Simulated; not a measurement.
# Sc₃InN: vibrational heat capacity

Sc₃InN (space group Pm3̄m, No. 221), a = 4.416 Å. The phonons behind the curve were computed with PBEsol by density-functional perturbation theory on 4 × 4 × 4 wavevectors (a plane-wave cutoff of 420 eV and 8 × 8 × 8 k-points), at the computed lattice constants.

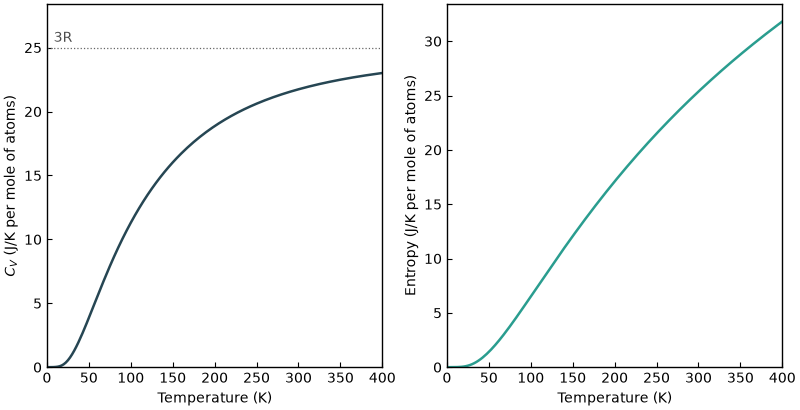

At 300 K the heat capacity is 21.7 J/K per mole of atoms, 87 % of the classical 3R = 24.9. It passes half of the classical value at 110 K. The highest phonon frequency is 495 cm⁻¹, which corresponds to 713 K: far below that temperature the stiffest modes are hardly excited. The vibrational entropy at 300 K is 25.3 J/K per mole of atoms. All of this is harmonic, at constant volume.

Run time: 17 min on 4 threads of Arm Neoverse V2, shared host (DFPT phonons, PBEsol, Sc3InN, 5 atoms, k-mesh 8×8×8, cutoff 420 eV, q-mesh 4×4×4).
